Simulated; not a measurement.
**C2H9Si2 radical: one molecule under many settings**

Aim: run C2H9Si2 radical under a spread of inputs, and see what each costs and gives.

Computed with an electronic-structure code, Gaussian basis. Level: the settings change from run to run.

## Step 1: The geometry

The geometry comes from an earlier relaxation with PBE0-D4 in a triple-zeta def2 set; it is a stationary point, not always the lowest conformer.

SMILES `C[SiH][SiH2]C`, 13 atoms, charge 0, spin multiplicity 2.

Atoms are counted from 1 here; the program's logs count them from 0.

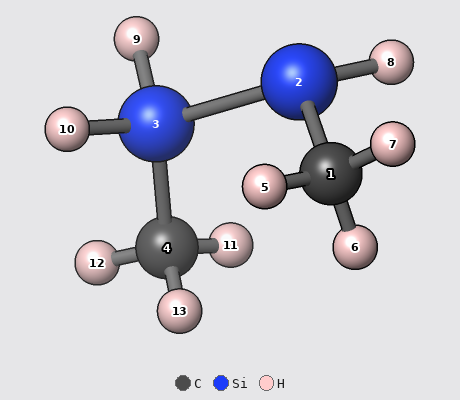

The geometry (carbon dark grey, silicon blue, hydrogen pink); atoms are numbered from 1 in the order of the file.

## Step 2: r2SCAN0/cc-pVTZ-DK

Set apart from the defaults: relativity set to scalar, the search for lower states set to light.

Input file in.yaml:

```yaml
crystal:
  periodic: [false, false, false]
  atoms:
    - {symbol: C, position_ang: [-2.168295, 0.375364, 0.773346]}
    - {symbol: Si, position_ang: [-1.033010, -1.093556, 0.461358]}
    - {symbol: Si, position_ang: [1.236369, -0.585872, 0.337992]}
    - {symbol: C, position_ang: [1.700642, 0.557008, -1.082243]}
    - {symbol: H, position_ang: [-1.841311, 0.937649, 1.650309]}
    - {symbol: H, position_ang: [-2.171783, 1.053897, -0.085200]}
    - {symbol: H, position_ang: [-3.194798, 0.043337, 0.943069]}
    - {symbol: H, position_ang: [-1.516237, -1.880972, -0.713015]}
    - {symbol: H, position_ang: [1.990259, -1.866028, 0.219685]}
    - {symbol: H, position_ang: [1.627715, 0.049694, 1.629652]}
    - {symbol: H, position_ang: [1.441081, 0.105874, -2.042229]}
    - {symbol: H, position_ang: [2.774968, 0.758139, -1.076624]}
    - {symbol: H, position_ang: [1.174699, 1.510766, -1.001200]}
basis:
  gaussian: {orbitals: cc-pVTZ-DK}
magnetization: {spin_polarized: true, initial_magnetization: 1}
hamiltonian: {xc: {name: r2SCAN0}, pseudopotentials: {relativity: scalar}}
scf: {lower_state_search: light}
output: {forces: true}
```

Started as:

```sh
$ dft run in.yaml --threads 2 --pin off --events-out ev --progress --plain --max-ram 32768MiB --backend cpu
```

Standard output:

```text
Functional definition: r2SCAN0
  name "r2SCAN0"
  cite "Bursch, Neugebauer, Ehlert & Grimme, J. Chem. Phys. 156, 134105 (2022) doi:10.1063/5.0086040"
  cite "Furness, Kaplan, Ning, Perdew & Sun, J. Phys. Chem. Lett. 11, 8208 (2020) doi:10.1021/acs.jpclett.0c02405"
  cite "Furness, Kaplan, Ning, Perdew & Sun, J. Phys. Chem. Lett. 11, 9248 (2020) doi:10.1021/acs.jpclett.0c03077"
  parent r2scan
  parameter a = 0.25
  parameter k0 = 0.174
  parameter k1 = 0.065
  parameter a1 = 4.9479
  exchange = (1 - a)*r2scan_x(k0 = k0, k1 = k1, a1 = a1) + a*exact_x
  correlation = r2scan_c
1458 factors; their error is unknown
mean field evaluation 1: about -17998.8291 eV, gradient 4.3e1 eV
mean field evaluation 2: about -17996.3415 eV, gradient 4.5e1 eV
mean field evaluation 4: about -18007.2813 eV, gradient 9.1e-1 eV
mean field evaluation 8: about -18007.3401 eV, gradient 2.3e-1 eV
mean field evaluation 16: about -18007.3402 eV, gradient 5.9e-5 eV
mean field -18007.34024861 eV, -661.7575483227 hartree, gradient 6.2e-5 eV, S^2 0.756595; 0 other end points of the search recorded, 0 dependent functions left out
the calculation of the forces begins
reference -18007.34026154 eV, -661.7575487978 hartree; 25, 24 occupied and 229, 230 virtual orbitals, 1458 factors
Total energy: -18007.34026154 eV, -661.7575487978 hartree
Relativity: scalar
Atom 0 at    -2.168295     0.375364     0.773346 Å, force    -0.110237     0.138440     0.030892 eV/Å
Atom 1 at    -1.033010    -1.093556     0.461358 Å, force    -0.037022    -0.032409    -0.054673 eV/Å
Atom 2 at     1.236369    -0.585872     0.337992 Å, force     0.064330    -0.029325     0.046807 eV/Å
Atom 3 at     1.700642     0.557008    -1.082243 Å, force     0.042379     0.097445    -0.123309 eV/Å
Atom 4 at    -1.841311     0.937649     1.650309 Å, force    -0.063660    -0.090300    -0.150936 eV/Å
Atom 5 at    -2.171783     1.053897    -0.085200 Å, force    -0.005472    -0.111471     0.151167 eV/Å
Atom 6 at    -3.194798     0.043337     0.943069 Å, force     0.173870     0.063430    -0.028498 eV/Å
Atom 7 at    -1.516237    -1.880972    -0.713015 Å, force     0.022726     0.033803     0.054118 eV/Å
Atom 8 at     1.990259    -1.866028     0.219685 Å, force    -0.031699     0.069911     0.006989 eV/Å
Atom 9 at     1.627715     0.049694     1.629652 Å, force    -0.013169    -0.033247    -0.066177 eV/Å
Atom 10 at     1.441081     0.105874    -2.042229 Å, force     0.048058     0.082603     0.158143 eV/Å
Atom 11 at     2.774968     0.758139    -1.076624 Å, force    -0.183231    -0.031057    -0.004602 eV/Å
Atom 12 at     1.174699     1.510766    -1.001200 Å, force     0.093128    -0.157822    -0.019922 eV/Å
Dipole moment:    -0.063225     0.238622    -0.097024 e Å
```

Run time: 14 s. Hardware: 2 threads of AMD EPYC 7R13, shared host; peak memory 0.94 GiB.

Largest force 0.188 eV/Å, dipole 1.27 D, ⟨S²⟩ 0.757.

## Step 3: wPBEh/aug-pcseg-2

Set apart from the defaults: atoms shaken by 0.03 Å.

Input file in.yaml:

```yaml
crystal:
  periodic: [false, false, false]
  atoms:
    - {symbol: C, position_ang: [-2.155048, 0.345478, 0.759955]}
    - {symbol: Si, position_ang: [-1.048429, -1.132663, 0.435819]}
    - {symbol: Si, position_ang: [1.190927, -0.660372, 0.360594]}
    - {symbol: C, position_ang: [1.725411, 0.544879, -1.029324]}
    - {symbol: H, position_ang: [-1.777751, 0.918873, 1.708501]}
    - {symbol: H, position_ang: [-2.200805, 1.096836, -0.049847]}
    - {symbol: H, position_ang: [-3.184372, 0.053080, 0.930779]}
    - {symbol: H, position_ang: [-1.543106, -1.881666, -0.711566]}
    - {symbol: H, position_ang: [2.005765, -1.908494, 0.253628]}
    - {symbol: H, position_ang: [1.602898, 0.081464, 1.619269]}
    - {symbol: H, position_ang: [1.415525, 0.109556, -2.045177]}
    - {symbol: H, position_ang: [2.747173, 0.781785, -1.036600]}
    - {symbol: H, position_ang: [1.111286, 1.470981, -0.986215]}
basis:
  gaussian: {orbitals: aug-pcseg-2}
magnetization: {spin_polarized: true, initial_magnetization: 1}
hamiltonian: {xc: {name: wPBEh}}
output: {forces: true}
```

Started as:

```sh
$ dft run in.yaml --threads 2 --pin off --events-out ev --progress --plain --max-ram 32768MiB --backend cuda --devices 0, --max-vram 18GiB
```

Standard output:

```text
Functional definition: wPBEh
  name "wPBEh"
  cite "Heyd, Scuseria & Ernzerhof, J. Chem. Phys. 118, 8207 (2003) doi:10.1063/1.1564060"
  cite "Krukau, Vydrov, Izmaylov & Scuseria, J. Chem. Phys. 125, 224106 (2006) doi:10.1063/1.2404663"
  cite "Heyd & Scuseria, J. Chem. Phys. 120, 7274 (2004) doi:10.1063/1.1668634"
  cite "Ernzerhof & Perdew, J. Chem. Phys. 109, 3313 (1998) doi:10.1063/1.476928"
  cite "Perdew, Burke & Ernzerhof, Phys. Rev. Lett. 77, 3865 (1996) doi:10.1103/PhysRevLett.77.3865"
  parent pbe
  parameter a = 0.25
  parameter omega = 0.11/bohr
  exchange = wpbe_x - a*pbe_x_sr(omega) + a*exact_x_sr(omega)
  correlation = pbe_c
1647 factors; their error is unknown
209 factors; integrals over basis functions are off by at most 2.3e-6 eV
mean field evaluation 1: about -17955.2394 eV, gradient 5.2e1 eV
mean field evaluation 2: about -17942.1192 eV, gradient 6.6e1 eV
mean field evaluation 4: about -17968.1532 eV, gradient 2.9e0 eV
mean field evaluation 8: about -17968.2060 eV, gradient 5.4e-2 eV
mean field evaluation 16: about -17968.2698 eV, gradient 1.5e-4 eV
mean field -17968.26983298 eV, -660.3217370312 hartree, gradient 1.8e-5 eV, S^2 0.754319; 0 other end points of the search recorded, 0 dependent functions left out
the calculation of the forces begins
reference -17968.26991802 eV, -660.3217401564 hartree; 25, 24 occupied and 374, 375 virtual orbitals, 1647 factors
Total energy: -17968.26991802 eV, -660.3217401564 hartree
Atom 0 at    -2.155048     0.345478     0.759955 Å, force     0.664770     1.604273     1.412797 eV/Å
Atom 1 at    -1.048429    -1.132663     0.435819 Å, force    -0.217467     0.304567     0.407682 eV/Å
Atom 2 at     1.190927    -0.660372     0.360594 Å, force     1.114805     0.923662    -0.085719 eV/Å
Atom 3 at     1.725411     0.544879    -1.029324 Å, force    -3.009976    -0.753683    -1.457776 eV/Å
Atom 4 at    -1.777751     0.918873     1.708501 Å, force    -0.737249    -1.053646    -1.643647 eV/Å
Atom 5 at    -2.200805     1.096836    -0.049847 Å, force     0.263055    -0.364228     0.165033 eV/Å
Atom 6 at    -3.184372     0.053080     0.930779 Å, force    -0.202290    -0.181578     0.208185 eV/Å
Atom 7 at    -1.543106    -1.881666    -0.711566 Å, force    -0.170520    -0.394911    -0.512449 eV/Å
Atom 8 at     2.005765    -1.908494     0.253628 Å, force    -0.126140     0.029031     0.062054 eV/Å
Atom 9 at     1.602898     0.081464     1.619269 Å, force    -0.238098    -0.422675    -0.155745 eV/Å
Atom 10 at     1.415525     0.109556    -2.045177 Å, force     0.693468     0.415861     1.299826 eV/Å
Atom 11 at     2.747173     0.781785    -1.036600 Å, force     1.455288     0.287634     0.047836 eV/Å
Atom 12 at     1.111286     1.470981    -0.986215 Å, force     0.510354    -0.394306     0.251924 eV/Å
Dipole moment:    -0.129925     0.180748    -0.090813 e Å
```

It took 5.5 s on 1 × H100 (card shared with other runs) with 2 threads of AMD EPYC 7R13, shared host; peak host memory 1 GiB.

Largest force 3.428 eV/Å, dipole 1.15 D, ⟨S²⟩ 0.754.

## Step 4: rPW86-PBE/cc-pVDZ

This run has restricted open-shell orbitals, D4 dispersion.

Input file in.yaml:

```yaml
crystal:
  periodic: [false, false, false]
  atoms:
    - {symbol: C, position_ang: [-2.168295, 0.375364, 0.773346]}
    - {symbol: Si, position_ang: [-1.033010, -1.093556, 0.461358]}
    - {symbol: Si, position_ang: [1.236369, -0.585872, 0.337992]}
    - {symbol: C, position_ang: [1.700642, 0.557008, -1.082243]}
    - {symbol: H, position_ang: [-1.841311, 0.937649, 1.650309]}
    - {symbol: H, position_ang: [-2.171783, 1.053897, -0.085200]}
    - {symbol: H, position_ang: [-3.194798, 0.043337, 0.943069]}
    - {symbol: H, position_ang: [-1.516237, -1.880972, -0.713015]}
    - {symbol: H, position_ang: [1.990259, -1.866028, 0.219685]}
    - {symbol: H, position_ang: [1.627715, 0.049694, 1.629652]}
    - {symbol: H, position_ang: [1.441081, 0.105874, -2.042229]}
    - {symbol: H, position_ang: [2.774968, 0.758139, -1.076624]}
    - {symbol: H, position_ang: [1.174699, 1.510766, -1.001200]}
basis:
  gaussian: {orbitals: cc-pVDZ}
magnetization: {spin_polarized: false, initial_magnetization: 1}
hamiltonian: {xc: {name: rPW86-PBE}, dispersion: d4}
```

Started as:

```sh
$ dft run in.yaml --threads 2 --pin off --events-out ev --progress --plain --max-ram 32768MiB --backend cpu
```

Standard output:

```text
Functional definition: rPW86-PBE
  name "rPW86-PBE"
  cite "Murray, Lee & Langreth, J. Chem. Theory Comput. 5, 2754 (2009) doi:10.1021/ct900365q"
  cite "Perdew, Burke & Ernzerhof, Phys. Rev. Lett. 77, 3865 (1996) doi:10.1103/PhysRevLett.77.3865"
  parent pbe
  exchange = rpw86_x
  correlation = pbe_c
1358 factors; their error is unknown
mean field evaluation 1: about -17982.6809 eV, gradient 7.4e1 eV
mean field evaluation 2: about -17955.8434 eV, gradient 1.1e2 eV
mean field evaluation 4: about -17996.3417 eV, gradient 6.7e0 eV
mean field evaluation 8: about -17996.5155 eV, gradient 1.6e-1 eV
mean field evaluation 16: about -17996.4870 eV, gradient 8.9e-5 eV
mean field -17996.48703999 eV, -661.3587002627 hartree, gradient 2.4e-5 eV, S^2 0.750000; 0 other end points of the search recorded, 0 dependent functions left out
reference -17996.48715694 eV, -661.3587045606 hartree; 25, 24 occupied and 84, 85 virtual orbitals, 1358 factors
Total energy: -17996.80160389 eV, -661.3702602727 hartree
```

Run time: 6.5 s. Hardware: 2 threads of AMD EPYC 7R13, shared host.

## Step 5: B3LYP/aug-pcseg-2

Set apart from the defaults: charge +1, multiplicity 1, the search for lower states set to off.

Edit in.yaml of step 4 so:

```diff
@@ -17,4 +17,6 @@
 basis:
-  gaussian: {orbitals: cc-pVDZ}
-magnetization: {spin_polarized: false, initial_magnetization: 1}
-hamiltonian: {xc: {name: rPW86-PBE}, dispersion: d4}
+  gaussian: {orbitals: aug-pcseg-2}
+total_charge: 1
+hamiltonian: {xc: {name: B3LYP}}
+scf: {lower_state_search: off}
+output: {forces: true}
```

Started as:

```sh
$ dft run in.yaml --threads 2 --pin off --events-out ev --progress --plain --max-ram 32768MiB --backend cuda --devices 0, --max-vram 18GiB
```

Standard output:

```text
Functional definition: B3LYP
  name "B3LYP"
  cite "Stephens, Devlin, Chabalowski & Frisch, J. Phys. Chem. 98, 11623 (1994) doi:10.1021/j100096a001"
  cite "Becke, Phys. Rev. A 38, 3098 (1988) doi:10.1103/PhysRevA.38.3098"
  cite "Lee, Yang & Parr, Phys. Rev. B 37, 785 (1988) doi:10.1103/PhysRevB.37.785"
  cite "Vosko, Wilk & Nusair, Can. J. Phys. 58, 1200 (1980) doi:10.1139/p80-159"
  parameter a0 = 0.2
  parameter ax = 0.72
  parameter ac = 0.81
  exchange = (1 - a0 - ax)*slater_x + ax*b88_x + a0*exact_x
  correlation = (1 - ac)*vwn_rpa_c + ac*lyp_c
these checks for a lower state are left out or cut short: stability, starts, cluster_reference, orbital_swaps, neighbouring_geometries, increment
1647 factors; their error is unknown
mean field evaluation 1: about -17949.4788 eV, gradient 9.6e1 eV
mean field evaluation 2: about -17903.4925 eV, gradient 1.3e2 eV
mean field evaluation 4: about -17970.5798 eV, gradient 1.1e1 eV
mean field evaluation 8: about -17970.8946 eV, gradient 2.4e-1 eV
mean field evaluation 16: about -17970.9372 eV, gradient 5.3e-3 eV
mean field -17970.93717462 eV, -660.4197600286 hartree, gradient 3.5e-6 eV, S^2 0.000000; 0 other end points of the search recorded, 0 dependent functions left out
the calculation of the forces begins
reference -17970.93751161 eV, -660.4197724125 hartree; 24, 24 occupied and 375, 375 virtual orbitals, 1647 factors
Total energy: -17970.93751161 eV, -660.4197724125 hartree
Atom 0 at    -2.168295     0.375364     0.773346 Å, force    -0.084851    -0.926051     1.157426 eV/Å
Atom 1 at    -1.033010    -1.093556     0.461358 Å, force    -0.519788     1.892561    -1.982283 eV/Å
Atom 2 at     1.236369    -0.585872     0.337992 Å, force     2.178173    -0.377524     1.033305 eV/Å
Atom 3 at     1.700642     0.557008    -1.082243 Å, force    -1.011776     0.205624    -0.546622 eV/Å
Atom 4 at    -1.841311     0.937649     1.650309 Å, force    -0.032862     0.017702    -0.074966 eV/Å
Atom 5 at    -2.171783     1.053897    -0.085200 Å, force     0.217944    -0.247433    -0.307336 eV/Å
Atom 6 at    -3.194798     0.043337     0.943069 Å, force    -0.057066     0.135434    -0.084921 eV/Å
Atom 7 at    -1.516237    -1.880972    -0.713015 Å, force    -0.204863    -0.451802     0.621512 eV/Å
Atom 8 at     1.990259    -1.866028     0.219685 Å, force    -0.327388     0.069495     0.010614 eV/Å
Atom 9 at     1.627715     0.049694     1.629652 Å, force    -0.311489    -0.113754    -0.119305 eV/Å
Atom 10 at     1.441081     0.105874    -2.042229 Å, force     0.082750     0.086186     0.014107 eV/Å
Atom 11 at     2.774968     0.758139    -1.076624 Å, force    -0.025530    -0.262173     0.332738 eV/Å
Atom 12 at     1.174699     1.510766    -1.001200 Å, force     0.096744    -0.028265    -0.054268 eV/Å
Dipole moment:    -0.582651    -0.173949     0.124380 e Å
Checks for a lower state left out: stability, starts, cluster_reference, orbital_swaps, neighbouring_geometries, increment
```

Run time: 6.5 s. Hardware: 1 × H100 (card shared with other runs) with 2 threads of AMD EPYC 7R13, shared host; peak host memory 0.95 GiB.

Largest force 2.790 eV/Å.

[end of part 1 of 2]
